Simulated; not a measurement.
# Single-point calculation of BAs

BAs (F-43m, 2 atoms in the cell), computed with DFT, PBEsol, plane waves, PAW, spin-polarised.

The structure derives from an entry of the Crystallography Open Database. Figures and captions count atoms from 1; the log counts them from 0 in places.

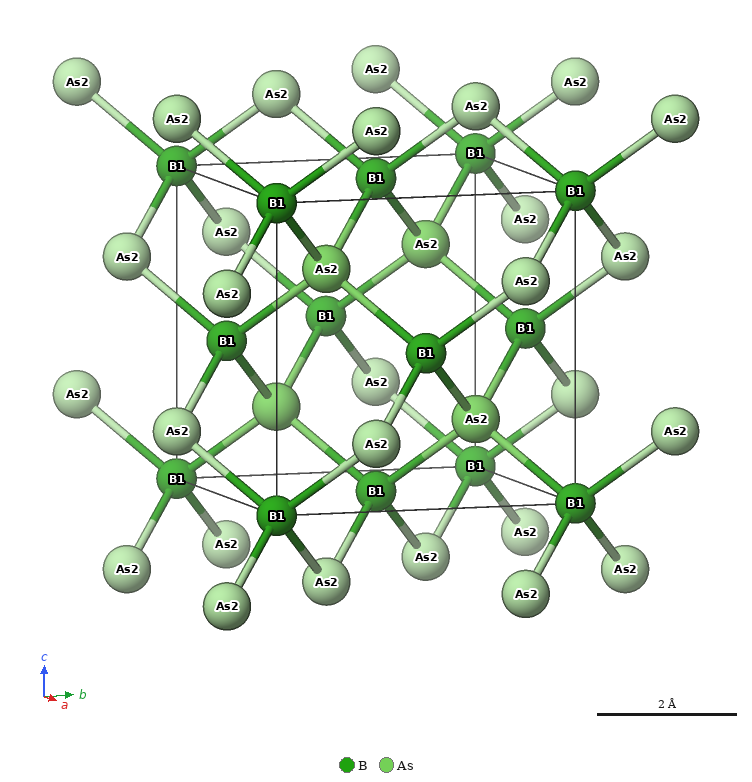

Figure 1. The structure (ball-and-stick view of the cell 4 times as large as that of the calculation, set on its symmetry axes, seen slightly off an axis; neighbours outside the cell are drawn fainter; atoms are numbered from 1 in the order of the input). Near neighbours in the crystal (not all of them lie inside the picture): B has 4 As at 1.97 Å; As has 4 B at 1.97 Å.

Input:
```yaml
crystal:
  lattice:
    - [0.0, 2.2786731935, 2.2786731935]
    - [2.2786731935, 0.0, 2.2786731935]
    - [2.2786731935, 2.2786731935, 0.0]
  atoms:
    - { symbol: B, position: [0.0, 0.0, 0.0] }
    - { symbol: As, position: [0.75, 0.75, 0.75] }
basis:
  ecutwfc: 420
kpoints:
  mp_grid: { grid: [10, 10, 10] }
hamiltonian:
  xc: pbesol
scf:
  occupations: { method: fixed }
  n_extra_bands: 16
output:
  forces: true
  eigenvalues: true
  stress: true
magnetization:
  spin_polarized: true
```

Hardware: 1 thread of AMD EPYC (Zen 3), 64 GiB of memory available, shared host.

Command:
```bash
dft run input.yaml --threads 1 --pin off --max-ram 3072MiB --backend cpu --events-out ev --progress --plain --runs-dir out
```

The program's output:
```
scf.n_extra_bands = 16 over 9 filled bands (N_el = 18.0): the run solves 25 bands
Engine: dft, x86_64-unknown-linux-gnu
Pseudopotentials: kind: paw
Pseudopotential: B, paw, valence charge 3, recommended cutoff 420 eV (normal), B.paw
Pseudopotential: As, paw, valence charge 15, recommended cutoff 420 eV (normal), As.paw
Functional definition: PBEsol
  exchange = pbesol_x
  correlation = pbesol_c
Crystal: 2 atoms, lattice volume = 23.663 Å³
Basis set: ecut = 420 eV, 459 PW (Γ), exchange–correlation on 48×48×48 points (8 copies of the dense FFT grid, shifted against one another)
Bands: 25, of which v1, the nominal top of the filled ones, is band 9 counted from 1 (8 counted from 0)
Symmetry: 24 space group operations
Space group: F-43m (ITA 216), of the structure as read, at distance tolerance 2.9e-5 Å
k-points: 47 of 1000 (time reversal used)
Non-local potential: B, projectors of the file, l = 0: 2, l = 1: 2, l = 2: 1
Non-local potential: As, projectors of the file, l = 0: 2, l = 1: 2, l = 2: 3, l = 3: 1
PAW form: soft (Blöchl's): semilocal exchange-correlation on the pseudo side does not see the compensation charge
PAW frozen core: B, regenerated for the run's functional, and the local potential with it (the file was generated under x = pbe(κ = 0.804, μ = 0.2195149727645171), c = pbe(β = 0.06672455060314922))
PAW frozen core: As, regenerated for the run's functional, and the local potential with it (the file was generated under x = pbe(κ = 0.804, μ = 0.2195149727645171), c = pbe(β = 0.06672455060314922))
PAW one-centre angular grid: B, 110 points (default); XC on 64 Gauss nodes
PAW one-centre angular grid: As, 590 points (default); XC on 64 Gauss nodes
Initial density: superposition of atomic densities (chi_scale 0.1, normalization cell, long waves kept (reshape's long-wave potential 0.00 eV rms))
Initial wavefunctions: pseudopotential atomic-orbital guess
Functional: x = pbesol(κ = 0.804, μ = 0.12345679012345678), c = pbesol(β = 0.046)
SCF iter   1: F=—  HF=-4966.404792 eV  |F-HF|=—  |Δ(HF+E_count)|=         —  Δρ=4.76e-2 (↑4.76e-2 ↓4.76e-2)  dr2=2.56e0  dr2_m=0.00e0  M=0.000 μB ∫|m|=0.000 μB  β_m=0.30  ethr=3.10e-3  ⟨swp⟩=4.0  Hψ=4774  notcnv=0  defer=544
preconditioner: auto → none  [insulator: Δε(μ)=1.781 eV  Ē_g=26.818 eV  n_scr=8 (ndim 8)  ℏωp=21.6 eV  f_vac=0.000  ε∞_Penn≈1.6]
SCF iter   2: F=—  HF=-4965.679827 eV  |F-HF|=—  |Δ(HF+E_count)|=   7.25e-1  Δρ=2.25e-2 (↑2.25e-2 ↓2.25e-2)  dr2=4.82e-1  dr2_m=0.00e0  M=0.000 μB ∫|m|=0.000 μB  β_m=0.41  ethr=3.10e-3  ⟨swp⟩=2.0  Hψ=1657  notcnv=0  defer=645
SCF iter   3: F=—  HF=-4965.532191 eV  |F-HF|=—  |Δ(HF+E_count)|=   1.48e-1  Δρ=6.73e-3 (↑6.73e-3 ↓6.73e-3)  dr2=2.70e-2  dr2_m=0.00e0  M=0.000 μB ∫|m|=0.000 μB  β_m=0.54  ethr=2.68e-3  ⟨swp⟩=2.4  Hψ=898  notcnv=0  defer=641
SCF iter   4: F=—  HF=-4965.528165 eV  |F-HF|=—  |Δ(HF+E_count)|=   4.03e-3  Δρ=1.03e-3 (↑1.03e-3 ↓1.03e-3)  dr2=4.85e-4  dr2_m=0.00e0  M=0.000 μB ∫|m|=0.000 μB  β_m=0.57  ethr=1.50e-4  ⟨swp⟩=2.4  Hψ=872  notcnv=0  defer=651
SCF iter   5: F=—  HF=-4965.528247 eV  |F-HF|=—  |Δ(HF+E_count)|=   8.13e-5  Δρ=2.30e-4 (↑2.30e-4 ↓2.30e-4)  dr2=2.08e-5  dr2_m=0.00e0  M=0.000 μB ∫|m|=0.000 μB  β_m=0.69  ethr=2.69e-6  ⟨swp⟩=2.6  Hψ=1121  notcnv=0  defer=651
SCF iter   6: F=—  HF=-4965.528254 eV  |F-HF|=—  |Δ(HF+E_count)|=   7.34e-6  Δρ=2.22e-5 (↑2.22e-5 ↓2.22e-5)  dr2=2.42e-7  dr2_m=0.00e0  M=0.000 μB ∫|m|=0.000 μB  β_m=0.81  ethr=1.16e-7  ⟨swp⟩=1.7  Hψ=1291  notcnv=0  defer=524
iter 7 met the thresholds in force, and the SCF goes on: an eigenvalue changes by 0.79 meV, over its tolerance of 0.50 meV (output.eigenvalues, Limitations)
SCF iter   7: F=-4965.528254 eV  HF=-4965.528254 eV  |F-HF|=1.27e-8  |Δ(HF+E_count)|=   3.85e-8  Δρ=3.11e-6 (↑3.11e-6 ↓3.11e-6)  dr2=5.14e-9  dr2_m=0.00e0  M=0.000 μB ∫|m|=0.000 μB  β_m=0.85  ethr=5.56e-10  ⟨swp⟩=10.2  Hψ=7129  notcnv=0
SCF iter   8: F=-4965.528254 eV  HF=-4965.528254 eV  |F-HF|=6.18e-11  |Δ(HF+E_count)|=   4.22e-9  Δρ=3.09e-7 (↑3.09e-7 ↓3.09e-7)  dr2=7.01e-11  dr2_m=0.00e0  M=0.000 μB ∫|m|=0.000 μB  ethr=2.85e-11  ⟨swp⟩=1.1  Hψ=2486  notcnv=0
SCF 1 converged in 8 iterations: F = -4965.528254 eV  dr2 = 7.01e-11
  greatest PAW one-centre occupation: 0.999 electrons in one spin orbital (limit 2), on the As atom at site 1 (counted from 0), in its partial waves of l = 2
SCF converged after 8 iterations
an eigenvalue changed by more than its tolerance at an iteration that met the thresholds in force, so the SCF went on 1 time: the last check found none over its tolerance
Magnetization: 0.0000 μB (9.0000 up, 9.0000 down)
Absolute magnetization: 0.0000 μB (∫|ρ↑−ρ↓|)
Spin contamination: 0.0000 ħ² per cell (⟨S²⟩ above its minimum at these occupations)
Per-site moments (μB) at R_I (Å): [(0.0, 0.8140229099036156), (0.0, 0.8140229099036156)]
Free energy (F): -4965.528254 eV
Harris-Foulkes:  -4965.528254 eV  (|F-HF|=6.18e-11)
Internal energy: -4965.528254 eV  (E = F + TS)
E sigma→0 (E₀):  -4965.528254 eV
Fermi energy:    13.432467 eV
--- Per-component energies (eV) ---
  E_band       = -176.250112
  E_kinetic    = 158.575786
  E_local      = -1570.531222  (includes V_loc(G=0)·N_el)
  E_nonlocal   = -655.091784
  E_hartree    = 892.778937
  E_xc         = -113.169458
  E_vxc        = -120.696698  (∫ρ·V_xc dr)
  E_paw        = -1870.118276  (= ΣΔE_a)
  E_vpaw       = 225.935928  (= ΣTr[D̂ρ^β])
  E_aug_tail   = 0.000006  (compensation charges beyond the density's cutoff)
  E_ewald      = -1808.953382
  E_core_change = 0.981140  (= ΣΔE_core)
  E_smearing   = -0.000000  (= −TS)
  E_closure    = 0.000000  (closes the sum)
  Σ components = -4965.528254   (vs F -4965.528254, Δ=0.00e0)
--- Forces (eV/Å), atoms counted from 1 ---
  atom   1  B     -0.00000000     0.00000000    -0.00000000
  atom   2  As    -0.00000000     0.00000000    -0.00000000
  max |Σ_I F_I| component: 5.39e-16 eV/Å
--- Stress (GPa, compression-positive) ---
       24.999860       0.000000      -0.000000
        0.000000      24.999860       0.000000
       -0.000000       0.000000      24.999860
  P = ⅓ Tr σ = 24.9999 GPa (249.999 kbar)
--- Band table (eV; the first three rows and the last of 94) ---
  k-point 0 ↑: bands = ["-22.6108", "-22.6108", "-22.6108", "-22.5729", "-22.5729", "-3.3753", "13.4325", "13.4325", "13.4325", "16.8688", "16.8688", "16.8688", "19.9382", "23.5485", "27.1903", "27.1903", "28.2753", "28.2753", "28.2753", "33.3233", "46.4791", "46.4791", "46.4791", "53.2056", "53.2056"]
  k-point 1 ↑: bands = ["-22.6103", "-22.6095", "-22.6095", "-22.5728", "-22.5728", "-3.1888", "11.9206", "13.0767", "13.0767", "17.2501", "17.3328", "17.3328", "20.5448", "24.3231", "25.7965", "25.7965", "27.7764", "30.3439", "30.3439", "34.5511", "44.9757", "45.4985", "45.4985", "49.9739", "49.9739"]
  k-point 2 ↑: bands = ["-22.6089", "-22.6063", "-22.6063", "-22.5724", "-22.5724", "-2.6359", "9.3048", "12.4166", "12.4166", "17.2881", "18.1269", "18.1269", "21.7370", "24.9752", "24.9752", "25.3517", "28.2348", "33.3407", "33.3407", "37.2215", "42.2067", "42.2067", "42.4181", "49.0548", "49.0548"]
  k-point 46 ↓: bands = ["-22.6077", "-22.5950", "-22.5836", "-22.5789", "-22.5670", "1.7956", "4.6407", "7.1489", "7.4221", "17.9579", "18.6201", "22.0414", "22.0945", "27.0076", "30.3788", "30.8299", "33.9389", "37.6564", "37.6757", "38.8778", "38.9686", "40.7167", "42.0841", "45.8955", "46.8334"]
```

Key numbers:

| quantity | value |
| --- | --- |
| outcome | converged |
| space group (tolerance 0.01 Å) | F-43m (216) |
| electrons treated | 18 |
| free energy | −4965.5283 eV |
| Fermi energy | 13.432 eV |
| gap on the k-point mesh | 0.94 eV |
| net moment of the cell | 0.00 μB |
| integrated absolute moment | 0.00 μB |
| pressure | 25.00 GPa |
| largest force (length of the vector) | under 0.001 eV/Å |
| wall time | 4.7 s |
| peak memory | 0.35 GiB |

Remarks:

Settings chosen away from the usual ones: magnetization set to {"spin_polarized": true}; scf.n_extra_bands set to 16. The program warns: spin is on but no starting moments are given. The cell is under a pressure of 25 GPa at this level, so it is not at its equilibrium volume.
